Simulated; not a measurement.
# C₂H₈AlN: single points with varied inputs

How do the results and run time of C₂H₈AlN respond when the settings are drawn wide?

Computed with an electronic-structure code, Gaussian basis. Level: the settings change from run to run.

## (1) The relaxed structure

The structure was relaxed beforehand with PBE0-D4 in a triple-zeta def2 set.

SMILES `C[N](C)[AlH2]`, 12 atoms, charge 0, spin multiplicity 1.

Atoms are counted from 1 here; the program's logs count them from 0.

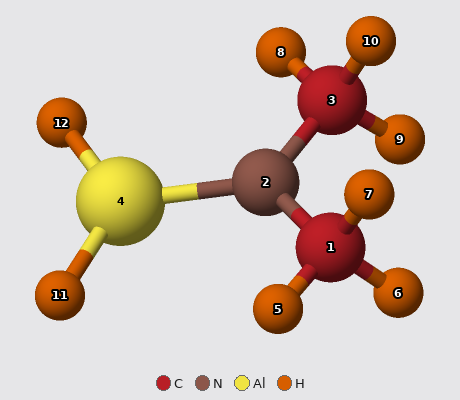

The structure; carbon red, nitrogen brown, aluminium yellow, hydrogen orange; atoms are numbered from 1 in the order of the file.

As a file:

```mol
C2H8AlN
  3D, bonds by distance, orders not assigned

 12 11  0  0  0  0  0  0  0  0999 V2000
   -0.1104    1.2929   -0.5056 C   0  0
   -0.0321   -0.0681   -0.0331 N   0  0
    0.7980   -0.1945    1.1402 C   0  0
   -0.8619   -1.4300   -0.8064 Al  0  0
   -0.7441    1.3587   -1.3932 H   0  0
   -0.5307    1.9622    0.2587 H   0  0
    0.8816    1.6862   -0.7700 H   0  0
    0.8392   -1.2336    1.4752 H   0  0
    0.4154    0.4130    1.9729 H   0  0
    1.8276    0.1373    0.9441 H   0  0
   -1.7359   -1.1164   -2.0898 H   0  0
   -0.6699   -2.8629   -0.1589 H   0  0
  1  2  8  0
  2  3  8  0
  2  4  8  0
  1  5  8  0
  1  6  8  0
  1  7  8  0
  3  8  8  0
  3  9  8  0
  3 10  8  0
  4 11  8  0
  4 12  8  0
M  END
```

## (2) B2GP-PLYP/6-31G

This run has a point charge of 1.00 e beside it, relativity set to scalar.

Input file in.yaml:

```yaml
crystal:
  periodic: [false, false, false]
  atoms:
    - {symbol: C, position_ang: [-0.110442, 1.292852, -0.505648]}
    - {symbol: N, position_ang: [-0.032113, -0.068143, -0.033097]}
    - {symbol: C, position_ang: [0.797978, -0.194535, 1.140205]}
    - {symbol: Al, position_ang: [-0.861863, -1.429960, -0.806404]}
    - {symbol: H, position_ang: [-0.744069, 1.358673, -1.393178]}
    - {symbol: H, position_ang: [-0.530687, 1.962184, 0.258671]}
    - {symbol: H, position_ang: [0.881590, 1.686248, -0.770045]}
    - {symbol: H, position_ang: [0.839214, -1.233567, 1.475219]}
    - {symbol: H, position_ang: [0.415419, 0.412962, 1.972909]}
    - {symbol: H, position_ang: [1.827646, 0.137289, 0.944066]}
    - {symbol: H, position_ang: [-1.735907, -1.116420, -2.089817]}
    - {symbol: H, position_ang: [-0.669863, -2.862882, -0.158882]}
basis:
  gaussian: {orbitals: 6-31G, point_charges: [{charge: 1.00, position_ang: [5.039, 0.616, 0.652]}]}
hamiltonian: {xc: {name: B2GP-PLYP}, pseudopotentials: {relativity: scalar}}
```

Command:

```console
dft run in.yaml --threads 2 --pin off --events-out ev --progress --plain --max-ram 32768MiB --backend cpu
```

The log of the run:

```text
Functional definition: B2GP-PLYP
  name "B2GP-PLYP"
  cite "Karton, Tarnopolsky, Lamère, Schatz & Martin, J. Phys. Chem. A 112, 12868 (2008) doi:10.1021/jp801805p"
  cite "Becke, Phys. Rev. A 38, 3098 (1988) doi:10.1103/PhysRevA.38.3098"
  cite "Lee, Yang & Parr, Phys. Rev. B 37, 785 (1988) doi:10.1103/PhysRevB.37.785"
  parameter a = 0.65
  parameter c = 0.36
  exchange = (1 - a)*b88_x + a*exact_x
  correlation = (1 - c)*lyp_c + c*(mp2_os + mp2_ss)
780 factors; integrals over basis functions are off by at most 1.8e-4 eV
mean field evaluation 1: about -10282.6516 eV, gradient 3.7e1 eV
mean field evaluation 2: about -10282.6447 eV, gradient 3.7e1 eV
mean field evaluation 4: about -10285.8306 eV, gradient 3.7e0 eV
mean field evaluation 8: about -10285.8619 eV, gradient 1.3e-2 eV
mean field -10285.86193073 eV, -377.9984539468 hartree, gradient 9.7e-6 eV, S^2 0.000000; 0 other end points of the search recorded, 0 dependent functions left out
8 core orbitals not correlated: weight in the atoms' cores, before any rotation towards them, 1.000 or more for the frozen orbitals, at most 0.000 for the correlated occupied ones
reference -10285.86204827 eV, -377.9984582662 hartree; 12, 12 occupied and 36, 36 virtual orbitals, 780 factors
second order -10.69370553 eV of doubles, -0.00000000 eV of singles
Total energy: -10289.71178226 eV, -378.1399333808 hartree
Relativity: scalar
```

It took 2.3 s on 2 threads, shared host.

## (3) BHLYP/6-31++G**

Options: coordinates scaled by 1.25, D3(BJ) with three-body dispersion.

Input file in.yaml:

```yaml
crystal:
  periodic: [false, false, false]
  atoms:
    - {symbol: C, position_ang: [-0.138053, 1.616065, -0.632060]}
    - {symbol: N, position_ang: [-0.040142, -0.085178, -0.041372]}
    - {symbol: C, position_ang: [0.997472, -0.243168, 1.425257]}
    - {symbol: Al, position_ang: [-1.077329, -1.787451, -1.008005]}
    - {symbol: H, position_ang: [-0.930087, 1.698341, -1.741472]}
    - {symbol: H, position_ang: [-0.663359, 2.452730, 0.323339]}
    - {symbol: H, position_ang: [1.101987, 2.107810, -0.962556]}
    - {symbol: H, position_ang: [1.049017, -1.541959, 1.844024]}
    - {symbol: H, position_ang: [0.519274, 0.516203, 2.466136]}
    - {symbol: H, position_ang: [2.284557, 0.171612, 1.180083]}
    - {symbol: H, position_ang: [-2.169884, -1.395525, -2.612271]}
    - {symbol: H, position_ang: [-0.837328, -3.578603, -0.198603]}
basis:
  gaussian: {orbitals: "6-31++G**"}
hamiltonian: {xc: {name: BHLYP}, dispersion: d3bjatm}
output: {forces: true}
```

Launched as before.

The log of the run:

```text
Functional definition: BHLYP
  name "BHLYP"
  cite "Becke, J. Chem. Phys. 98, 1372 (1993) doi:10.1063/1.464304"
  cite "Becke, Phys. Rev. A 38, 3098 (1988) doi:10.1103/PhysRevA.38.3098"
  cite "Lee, Yang & Parr, Phys. Rev. B 37, 785 (1988) doi:10.1103/PhysRevB.37.785"
  parameter a = 0.5
  exchange = (1 - a)*b88_x + a*exact_x
  correlation = lyp_c
1156 factors; integrals over basis functions are off by at most 1.2e-3 eV
mean field evaluation 1: about -10271.6772 eV, gradient 4.9e1 eV
mean field evaluation 2: about -10239.1085 eV, gradient 1.1e2 eV
mean field evaluation 4: about -10277.9042 eV, gradient 8.4e0 eV
mean field evaluation 8: about -10278.3021 eV, gradient 2.3e-1 eV
mean field evaluation 16: about -10278.3024 eV, gradient 1.7e-4 eV
mean field -10278.30235558 eV, -377.7206446840 hartree, gradient 3.9e-6 eV, S^2 0.000000; 0 other end points of the search recorded, 0 dependent functions left out
the calculation of the forces begins
reference -10278.30263378 eV, -377.7206549078 hartree; 20, 20 occupied and 108, 108 virtual orbitals, 1156 factors
Total energy: -10278.62012276 eV, -377.7323224126 hartree
Atom 0 at    -0.138053     1.616065    -0.632060 Å, force     0.124506     0.567207     0.018832 eV/Å
Atom 1 at    -0.040142    -0.085178    -0.041372 Å, force     0.637075     1.047860     0.593776 eV/Å
Atom 2 at     0.997472    -0.243168     1.425257 Å, force     0.345610     0.204927     0.419614 eV/Å
Atom 3 at    -1.077329    -1.787451    -1.008005 Å, force     0.811904     1.332472     0.756283 eV/Å
Atom 4 at    -0.930087     1.698341    -1.741472 Å, force     2.776559    -0.586600     3.969139 eV/Å
Atom 5 at    -0.663359     2.452730     0.323339 Å, force     1.810949    -3.128906    -3.234512 eV/Å
Atom 6 at     1.101987     2.107810    -0.962556 Å, force    -4.280953    -1.938686     1.202871 eV/Å
Atom 7 at     1.049017    -1.541959     1.844024 Å, force    -0.362546     4.552640    -1.717563 eV/Å
Atom 8 at     0.519274     0.516203     2.466136 Å, force     1.502713    -2.623735    -3.793376 eV/Å
Atom 9 at     2.284557     0.171612     1.180083 Å, force    -4.588962    -1.434656     0.644490 eV/Å
Atom 10 at    -2.169884    -1.395525    -2.612271 Å, force     1.548859    -0.531831     2.267906 eV/Å
Atom 11 at    -0.837328    -3.578603    -0.198603 Å, force    -0.325713     2.539307    -1.127460 eV/Å
Dipole moment:    -0.011786    -0.019307    -0.010885 e Å
```

Wall time 4.3 s (2 threads, shared host).

Largest force 4.879 eV/Å, dipole 0.12 D.

## (4) PBE0-DH/cc-pVTZ

This run has a grid of angular degree 47, relativity set to none, the search for lower states set to light.

Input file in.yaml:

```yaml
crystal:
  periodic: [false, false, false]
  atoms:
    - {symbol: C, position_ang: [-0.110442, 1.292852, -0.505648]}
    - {symbol: N, position_ang: [-0.032113, -0.068143, -0.033097]}
    - {symbol: C, position_ang: [0.797978, -0.194535, 1.140205]}
    - {symbol: Al, position_ang: [-0.861863, -1.429960, -0.806404]}
    - {symbol: H, position_ang: [-0.744069, 1.358673, -1.393178]}
    - {symbol: H, position_ang: [-0.530687, 1.962184, 0.258671]}
    - {symbol: H, position_ang: [0.881590, 1.686248, -0.770045]}
    - {symbol: H, position_ang: [0.839214, -1.233567, 1.475219]}
    - {symbol: H, position_ang: [0.415419, 0.412962, 1.972909]}
    - {symbol: H, position_ang: [1.827646, 0.137289, 0.944066]}
    - {symbol: H, position_ang: [-1.735907, -1.116420, -2.089817]}
    - {symbol: H, position_ang: [-0.669863, -2.862882, -0.158882]}
basis:
  gaussian: {orbitals: cc-pVTZ, final_grid: {core_spheres: 20, valence_spheres: 16, degree: 47}}
hamiltonian: {xc: {name: PBE0-DH}, pseudopotentials: {relativity: none}}
scf: {lower_state_search: light}
```

The command is unchanged.

The log of the run:

```text
Functional definition: PBE0-DH
  name "PBE0-DH"
  cite "Brémond & Adamo, J. Chem. Phys. 135, 024106 (2011) doi:10.1063/1.3604569"
  cite "Perdew, Burke & Ernzerhof, Phys. Rev. Lett. 77, 3865 (1996) doi:10.1103/PhysRevLett.77.3865"
  parameter a = 1/2
  parameter c = 1/8
  exchange = (1 - a)*pbe_x + a*exact_x
  correlation = (1 - c)*pbe_c + c*(mp2_os + mp2_ss)
1344 factors; integrals over basis functions are off by at most 1.1e-3 eV
mean field evaluation 1: about -10276.7877 eV, gradient 4.9e1 eV
mean field evaluation 2: about -10276.8943 eV, gradient 4.9e1 eV
mean field evaluation 4: about -10282.1893 eV, gradient 8.9e0 eV
mean field evaluation 8: about -10282.3439 eV, gradient 4.1e-1 eV
mean field evaluation 16: about -10282.3443 eV, gradient 4.5e-5 eV
mean field -10282.34429196 eV, -377.8691831061 hartree, gradient 4.4e-6 eV, S^2 0.000000; 0 other end points of the search recorded, 0 dependent functions left out
8 core orbitals not correlated: weight in the atoms' cores, before any rotation towards them, 1.000 or more for the frozen orbitals, at most 0.000 for the correlated occupied ones
reference -10282.34431638 eV, -377.8691840037 hartree; 12, 12 occupied and 216, 216 virtual orbitals, 1344 factors
second order -21.80886118 eV of doubles, -0.00000000 eV of singles
Total energy: -10285.07042403 eV, -377.9693666119 hartree
```

Run time: 13 s. Hardware: 2 threads, shared host; peak memory 0.62 GiB.

## (5) BCCD(T)/pcseg-2

Edit in.yaml of step 4 so:

```diff
@@ -16,4 +16,4 @@
 basis:
-  gaussian: {orbitals: cc-pVTZ, final_grid: {core_spheres: 20, valence_spheres: 16, degree: 47}}
-hamiltonian: {xc: {name: PBE0-DH}, pseudopotentials: {relativity: none}}
-scf: {lower_state_search: light}
+  gaussian: {orbitals: pcseg-2}
+hamiltonian: {xc: {name: HF}}
+correlation: {method: bccd_t}
```

Command:

```console
dft run in.yaml --threads 2 --pin off --events-out ev --progress --plain --max-ram 32768MiB --backend cuda --devices 0, --max-vram 18GiB
```

The log of the run:

```text
Functional definition: HF
  name "HF"
  cite "Fock, Z. Phys. 61, 126 (1930) doi:10.1007/BF01340294"
  parent pbe
  exchange = exact_x
  correlation = 0
1386 factors; integrals over basis functions are off by at most 1.0e-3 eV
mean field evaluation 1: about -10249.2268 eV, gradient 3.9e1 eV
mean field evaluation 2: about -10249.5092 eV, gradient 4.0e1 eV
mean field evaluation 4: about -10253.5701 eV, gradient 4.8e0 eV
mean field evaluation 8: about -10253.6462 eV, gradient 2.2e-1 eV
mean field evaluation 16: about -10249.2282 eV, gradient 3.9e1 eV
mean field -10253.64642953 eV, -376.8145561142 hartree, gradient 1.3e-6 eV, S^2 0.000000; 0 other end points of the search recorded, 0 dependent functions left out
8 core orbitals not correlated: weight in the atoms' cores, before any rotation towards them, 1.000 or more for the frozen orbitals, at most 0.000 for the correlated occupied ones
reference -10253.64642953 eV, -376.8145561142 hartree; 12, 12 occupied and 216, 216 virtual orbitals, 1386 factors
second order -17.57954236 eV of doubles, -0.00000000 eV of singles
cycle   1  -18.23223162 eV  change   -6.5e-1 eV  update   9.2e-2
cycle   2  -18.69406973 eV  change   -4.6e-1 eV  update   2.7e-2
cycle   3  -18.78670027 eV  change   -9.3e-2 eV  update   1.5e-2
cycle   4  -18.77700762 eV  change    9.7e-3 eV  update   4.7e-3
cycle   5  -18.77468669 eV  change    2.3e-3 eV  update   3.1e-3
cycle   6  -18.77455924 eV  change    1.3e-4 eV  update   1.1e-3
cycle   7  -18.77423872 eV  change    3.2e-4 eV  update   3.3e-4
cycle   8  -18.77414648 eV  change    9.2e-5 eV  update   9.5e-5
cycle   9  -18.77418620 eV  change   -4.0e-5 eV  update   2.4e-5
cycle  10  -18.77417540 eV  change    1.1e-5 eV  update   8.0e-6
perturbative correction -0.70734610 eV, -0.0259944898 hartree
Total energy: -10273.12795104 eV, -377.5304888245 hartree
```

Wall time 4.8 s (1 × H100 (card shared with other runs) with 2 threads, shared host); peak host memory 0.79 GiB.

## (6) wB97M-V/def2-TZVP

This run has the search for lower states set to full.

Edit in.yaml of step 5 so:

```diff
@@ -16,4 +16,5 @@
 basis:
-  gaussian: {orbitals: pcseg-2}
-hamiltonian: {xc: {name: HF}}
-correlation: {method: bccd_t}
+  gaussian: {orbitals: def2-TZVP}
+hamiltonian: {xc: {name: wB97M-V}}
+scf: {lower_state_search: full}
+output: {forces: true}
```

Command:

```console
dft run in.yaml --threads 2 --pin off --events-out ev --progress --plain --max-ram 32768MiB --backend cpu
```

The log of the run:

```text
Functional definition: wB97M-V
  name "wB97M-V"
  cite "Mardirossian & Head-Gordon, J. Chem. Phys. 144, 214110 (2016) doi:10.1063/1.4952647"
  cite "Becke, J. Chem. Phys. 107, 8554 (1997) doi:10.1063/1.475007"
  cite "Vydrov & Van Voorhis, J. Chem. Phys. 133, 244103 (2010) doi:10.1063/1.3521275"
  # Of w^i u^j: cxij and so on, Table III.
  parameter omega = 0.3/bohr
  parameter cx = 0.15
  parameter cx01 = 1.007
  parameter cx10 = 0.259
  parameter css00 = 0.443
  parameter css04 = -1.437
  parameter css10 = -4.535
  parameter css20 = -3.390
  parameter css43 = 4.278
  parameter cos00 = 1.000
  parameter cos10 = 1.358
  parameter cos20 = 2.924
  parameter cos21 = -8.812
  parameter cos60 = -1.390
  parameter cos61 = 9.142
  parameter b = 6.0
  parameter c = 0.01
  gx(w, u) = 1 - cx + cx01*u + cx10*w
  gss(w, u) = css00 + css04*u^4 + css10*w + css20*w^2 + css43*w^4*u^3
  gos(w, u) = cos00 + cos10*w + (cos20 + cos21*u)*w^2 + (cos60 + cos61*u)*w^6
  exchange = spin_sum(e_x_unif_sr(omega)*gx(b97_w, b97_u_x)) + cx*exact_x_sr(omega) + exact_x_lr(omega)
  correlation = spin_sum(e_c_pw_mod_same_spin*gss(b97_w, b97_u_same))
      + integral(e_c_pw_mod_opposite_spin*gos(b97_w_opposite, b97_u_opposite)) + vv10(b, c)
1126 factors; their error is unknown
339 factors; integrals over basis functions are off by at most 1.3e-5 eV
mean field evaluation 1: about -10284.7180 eV, gradient 5.2e1 eV
mean field evaluation 2: about -10283.5481 eV, gradient 5.8e1 eV
mean field evaluation 4: about -10290.5698 eV, gradient 2.4e0 eV
mean field evaluation 8: about -10290.5914 eV, gradient 8.6e-2 eV
mean field evaluation 16: about -10290.5819 eV, gradient 4.4e-5 eV
mean field -10290.58187013 eV, -378.1719085204 hartree, gradient 4.3e-5 eV, S^2 0.000000; 0 other end points of the search recorded, 0 dependent functions left out
the calculation of the forces begins
reference -10290.58192688 eV, -378.1719106058 hartree; 20, 20 occupied and 158, 158 virtual orbitals, 1126 factors
Total energy: -10290.58192688 eV, -378.1719106058 hartree
Atom 0 at    -0.110442     1.292852    -0.505648 Å, force    -0.001599     0.289062    -0.079711 eV/Å
Atom 1 at    -0.032113    -0.068143    -0.033097 Å, force    -0.130875    -0.213638    -0.122056 eV/Å
Atom 2 at     0.797978    -0.194535     1.140205 Å, force     0.176377    -0.002590     0.242840 eV/Å
Atom 3 at    -0.861863    -1.429960    -0.806404 Å, force    -0.064117    -0.105919    -0.060059 eV/Å
Atom 4 at    -0.744069     1.358673    -1.393178 Å, force     0.033392     0.001721     0.045419 eV/Å
Atom 5 at    -0.530687     1.962184     0.258671 Å, force     0.023398    -0.041365    -0.041325 eV/Å
Atom 6 at     0.881590     1.686248    -0.770045 Å, force    -0.055160    -0.026008     0.015797 eV/Å
Atom 7 at     0.839214    -1.233567     1.475219 Å, force     0.000941     0.054711    -0.013364 eV/Å
Atom 8 at     0.415419     0.412962     1.972909 Å, force     0.018760    -0.033771    -0.049808 eV/Å
Atom 9 at     1.827646     0.137289     0.944066 Å, force    -0.059752    -0.018516     0.007402 eV/Å
Atom 10 at    -1.735907    -1.116420    -2.089817 Å, force     0.076198    -0.028756     0.112286 eV/Å
Atom 11 at    -0.669863    -2.862882    -0.158882 Å, force    -0.017562     0.125068    -0.057420 eV/Å
Dipole moment:     0.094204     0.154693     0.087888 e Å
```

Run time: 15 s. Hardware: 2 threads, shared host; peak memory 0.55 GiB.

Largest force 0.300 eV/Å, dipole 0.97 D.

## (7) CCSD(T)/cc-pVTZ

This run has charge -1, multiplicity 2, a point charge of -1.00 e beside it, correlated electrons set to all.

Edit in.yaml of step 6 so:

```diff
@@ -16,5 +16,6 @@
 basis:
-  gaussian: {orbitals: def2-TZVP}
-hamiltonian: {xc: {name: wB97M-V}}
-scf: {lower_state_search: full}
-output: {forces: true}
+  gaussian: {orbitals: cc-pVTZ, point_charges: [{charge: -1.00, position_ang: [6.802, 0.501, -0.841]}]}
+total_charge: -1
+magnetization: {spin_polarized: true, initial_magnetization: 1}
+hamiltonian: {xc: {name: HF}}
+correlation: {method: ccsd_t, electrons: all}
```

Command:

```console
dft run in.yaml --threads 2 --pin off --events-out ev --progress --plain --max-ram 32768MiB --backend cuda --devices 0, --max-vram 18GiB
```

The log of the run:

```text
Functional definition: HF
  name "HF"
  cite "Fock, Z. Phys. 61, 126 (1930) doi:10.1007/BF01340294"
  parent pbe
  exchange = exact_x
  correlation = 0
1344 factors; integrals over basis functions are off by at most 1.1e-3 eV
mean field evaluation 1: about -10248.4607 eV, gradient 1.7e1 eV
mean field evaluation 2: about -10248.4703 eV, gradient 1.7e1 eV
mean field evaluation 4: about -10250.6703 eV, gradient 1.8e0 eV
mean field evaluation 8: about -10250.6946 eV, gradient 2.1e-3 eV
mean field evaluation 16: about -10250.6601 eV, gradient 1.8e0 eV
mean field evaluation 32: about -10248.8652 eV, gradient 3.7e-1 eV
mean field evaluation 64: about -10248.7072 eV, gradient 3.0e-1 eV
mean field -10250.69460117 eV, -376.7060784225 hartree, gradient 8.9e-6 eV, S^2 0.765139; 3 other end points of the search recorded, 0 dependent functions left out
determinant -10250.69460117 eV, -376.7060784225 hartree, with singles and doubles -10273.52290160 eV, -377.5450029899 hartree
determinant -10248.88247393 eV, -376.6394839750 hartree, with singles and doubles -10271.68412897 eV, -377.4774293422 hartree
reference -10250.69460117 eV, -376.7060784225 hartree; 21, 20 occupied and 215, 216 virtual orbitals, 1344 factors
second order -21.26095481 eV of doubles, -0.00000000 eV of singles
cycle   1  -22.54591186 eV  change    -2.2e0 eV  update   3.0e-2
cycle   2  -22.58913527 eV  change   -4.3e-2 eV  update   7.4e-3
cycle   3  -22.58920201 eV  change   -6.7e-5 eV  update   4.0e-3
cycle   4  -22.58973409 eV  change   -5.3e-4 eV  update   1.6e-3
cycle   5  -22.59037211 eV  change   -6.4e-4 eV  update   8.8e-4
cycle   6  -22.59029793 eV  change    7.4e-5 eV  update   3.7e-4
cycle   7  -22.59044532 eV  change   -1.5e-4 eV  update   1.9e-4
cycle   8  -22.59047050 eV  change   -2.5e-5 eV  update   8.3e-5
cycle   9  -22.59040608 eV  change    6.4e-5 eV  update   4.0e-5
cycle  10  -22.59040686 eV  change   -7.8e-7 eV  update   1.8e-5
perturbative correction -0.80247942 eV, -0.0294905748 hartree
Total energy: -10274.08748745 eV, -377.5657511370 hartree
```

It took 16 s on 1 × H100 (card shared with other runs) with 2 threads, shared host; peak host memory 1.6 GiB.

⟨S²⟩ 0.765, T1 0.011.

## (8) rPW86-PBE/x2c-TZVPPall

Edit in.yaml of step 7 so:

```diff
@@ -16,6 +16,4 @@
 basis:
-  gaussian: {orbitals: cc-pVTZ, point_charges: [{charge: -1.00, position_ang: [6.802, 0.501, -0.841]}]}
-total_charge: -1
-magnetization: {spin_polarized: true, initial_magnetization: 1}
-hamiltonian: {xc: {name: HF}}
-correlation: {method: ccsd_t, electrons: all}
+  gaussian: {orbitals: x2c-TZVPPall}
+hamiltonian: {xc: {name: rPW86-PBE}}
+output: {forces: true}
```

Command:

```console
dft run in.yaml --threads 2 --pin off --events-out ev --progress --plain --max-ram 32768MiB --backend cpu
```

The log of the run:

```text
Functional definition: rPW86-PBE
  name "rPW86-PBE"
  cite "Murray, Lee & Langreth, J. Chem. Theory Comput. 5, 2754 (2009) doi:10.1021/ct900365q"
  cite "Perdew, Burke & Ernzerhof, Phys. Rev. Lett. 77, 3865 (1996) doi:10.1103/PhysRevLett.77.3865"
  parent pbe
  exchange = rpw86_x
  correlation = pbe_c
1254 factors; their error is unknown
mean field evaluation 1: about -10306.2019 eV, gradient 8.5e1 eV
mean field evaluation 2: about -10219.5091 eV, gradient 1.8e2 eV
mean field evaluation 4: about -10322.0574 eV, gradient 2.1e1 eV
mean field evaluation 8: about -10322.8792 eV, gradient 2.6e-1 eV
mean field evaluation 16: about -10322.8508 eV, gradient 6.7e-4 eV
mean field -10322.85084218 eV, -379.3577713704 hartree, gradient 4.5e-6 eV, S^2 0.000000; 0 other end points of the search recorded, 0 dependent functions left out
the calculation of the forces begins
reference -10322.85096914 eV, -379.3577760363 hartree; 20, 20 occupied and 227, 227 virtual orbitals, 1254 factors
Total energy: -10322.85096914 eV, -379.3577760363 hartree
Relativity: scalar
Atom 0 at    -0.110442     1.292852    -0.505648 Å, force    -0.055379     0.384223    -0.179049 eV/Å
Atom 1 at    -0.032113    -0.068143    -0.033097 Å, force    -0.085501    -0.139355    -0.079774 eV/Å
Atom 2 at     0.797978    -0.194535     1.140205 Å, force     0.234439    -0.090660     0.346125 eV/Å
Atom 3 at    -0.861863    -1.429960    -0.806404 Å, force    -0.219543    -0.360997    -0.204863 eV/Å
Atom 4 at    -0.744069     1.358673    -1.393178 Å, force    -0.057852     0.023165    -0.085593 eV/Å
Atom 5 at    -0.530687     1.962184     0.258671 Å, force    -0.039445     0.092909     0.078628 eV/Å
Atom 6 at     0.881590     1.686248    -0.770045 Å, force     0.106959     0.064304    -0.028112 eV/Å
Atom 7 at     0.839214    -1.233567     1.475219 Å, force     0.014176    -0.094889     0.044903 eV/Å
Atom 8 at     0.415419     0.412962     1.972909 Å, force    -0.025317     0.069758     0.104169 eV/Å
Atom 9 at     1.827646     0.137289     0.944066 Å, force     0.121126     0.041103    -0.002511 eV/Å
Atom 10 at    -1.735907    -1.116420    -2.089817 Å, force     0.002410     0.006357     0.001600 eV/Å
Atom 11 at    -0.669863    -2.862882    -0.158882 Å, force     0.003927     0.004080     0.004477 eV/Å
Dipole moment:     0.112678     0.185007     0.105098 e Å
```

It took 9.5 s on 2 threads, shared host.

Largest force 0.470 eV/Å, dipole 1.16 D.

[end of part 1 of 2]

Hardware for the timed runs behind this: 2 threads (processor not recorded), plus one NVIDIA H100 GPU for 2 of the runs. Some GPUs were shared with other jobs. The program was a development build.
